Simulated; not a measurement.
# The band structure of Cs₃Sn₂Br₇, by element

A slab with the composition Cs₃Sn₂Br₇, 11.9 Å thick; a = 5.895 Å in the plane. Calculated with the PBE functional and spin–orbit coupling (a plane-wave cutoff of 420 eV and 6 × 6 × 1 k-points). The size of the dots shows how much of each state lies on each element, as shares of the weight projected on atoms.

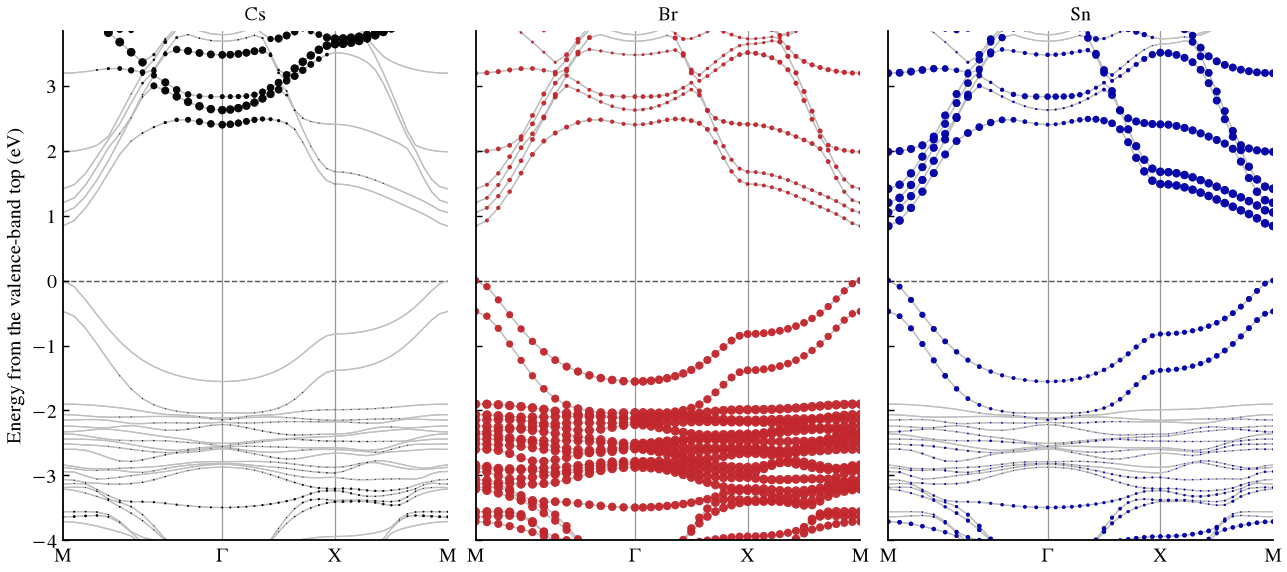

At the valence-band top, at M, 64 % of the weight lies on Br and 36 % on Sn. At the conduction-band bottom, at M, 86 % of the weight lies on Sn and 14 % on Br. Both band edges lie at M on this path. The smallest gap on the path, 0.84 eV, is a vertical one to within 0.01 eV. PBE as a rule gives too small a gap, so the measured one is probably larger.

The run (SCF, fields at the nuclei and bands, PBE, spin-orbit, Cs3Sn2Br7, 12 atoms, k-mesh 6×6×1, cutoff 420 eV) took 16 min on 4 threads of Arm Neoverse V2, shared host.
